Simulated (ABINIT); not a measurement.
A series of runs on PtSe2 (P-3m1).

```xyz
3
Lattice="3.7173 0.0000 0.0000 -1.8587 3.2193 0.0000 0.0000 0.0000 5.8201" Properties=species:S:1:pos:R:3 pbc="T T T"
Pt    0.0000    0.0000    0.0000
Se    1.8587    1.0731    4.4965
Se    0.0000    2.1462    1.3236
```

The cell is the Materials Project's (PBE, PBE+U or r2SCAN) relaxed one; the ions were relaxed with PBE. Spin-orbit coupling is left out unless a run names it.

Gaps on the mesh. One mesh (3×3×2), Godby-Needs plasmon pole, bands up to a fixed energy, so that their count changes with the cell; biaxial strain per length. The ions were relaxed in each strained cell. Program: ABINIT 10.8.3.

```tsv
run	strain (%)	PBE gap (eV)	G0W0 gap (eV)
-2 %	-2	0.669	1.464
+0 %	0	0.699	1.500
+1 %	1	0.718	1.515
+2 %	2	0.742	1.539
```

**Question.** Fit the last column against the strain by a parabola and predict the withheld run, -1 % (strain = -1). How good is the prediction?

A parabola y = a + b x + c x² by least squares on 4 rows; the slopes between neighbouring rows, +0.0180, +0.0150 and +0.0240 eV per %, rise and fall, which is numerical noise more than curvature, so slope and curvature are rough.

G0W0: 1.498 +0.01845 x +0.00075 x² eV, with an r.m.s. residual of 0.002 eV. It predicts 1.481 eV; the run gave 1.483 eV, a miss of +0.002 eV, 3 % of the range of the series. The prediction is good.

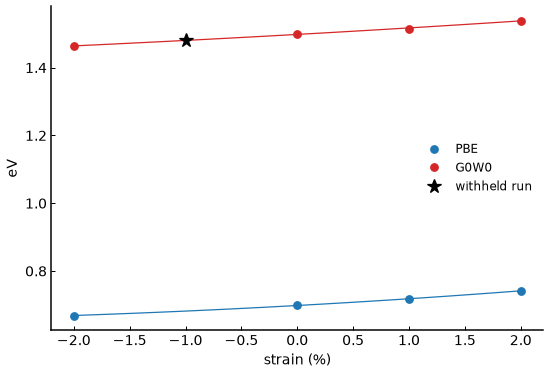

The fit and the withheld run.

At zero strain the slopes are +18 (PBE) and +18 (G0W0) meV per %.

Limits: not at the basis limit; no spin polarisation; d states lean on the start; no spin-orbit coupling; coarse k mesh.

Wall times in the study that this comes from, which may hold more runs than are used here (ABINIT, PBE, PtSe2, 3 atoms, cutoff 48 Ha), all on 4 MPI ranks of Arm Neoverse V2, shared host:

| run | k-mesh | bands | screening cutoff | frequencies | runs | wall time |
| --- | --- | --- | --- | --- | --- | --- |
| SCF | 6×6×4 | – | – | – | 5 | 75 to 89 s each |
| states at fixed density | 3×3×2 | 149 to 160 | – | – | 5 | 69 to 76 s each |
| screening | 3×3×2 | 137 to 146 | 6 Ha | plasmon pole | 5 | 44 to 54 s each |
| G0W0 self-energy | 3×3×2 | 137 to 146 | 6 Ha | plasmon pole | 5 | 12 to 20 s each |

Each time is that of one step. Some steps read the files of earlier runs, which need not all be listed here.

[Paths, hosts, dates, memory and timing lines, banners, echoed tables and standing remarks are left out of the program output.]

[Logs are printed without paths, hosts, clocks, repeated set-up lines and the standing remarks that a program may print on its own settings, such as how far it seeks lower states.]

[Runs of the session that timed out or met a known fault of the program may be left out.]

[Hosts, paths, dates, database ids (printed as entryN), source tags and the programs' standing remarks are cut or masked in the printed files.]

[G0W0 gaps are taken among the corrected bands and points alone; a level outside them can change the order at an edge.]

[Where the unnamed code stands beside ABINIT at settings called matched, ABINIT's density can come from a denser mesh and the files from another edition; pairs whose starting gaps differed by over 0.03 eV were left out, so agreement reads better than it is.]
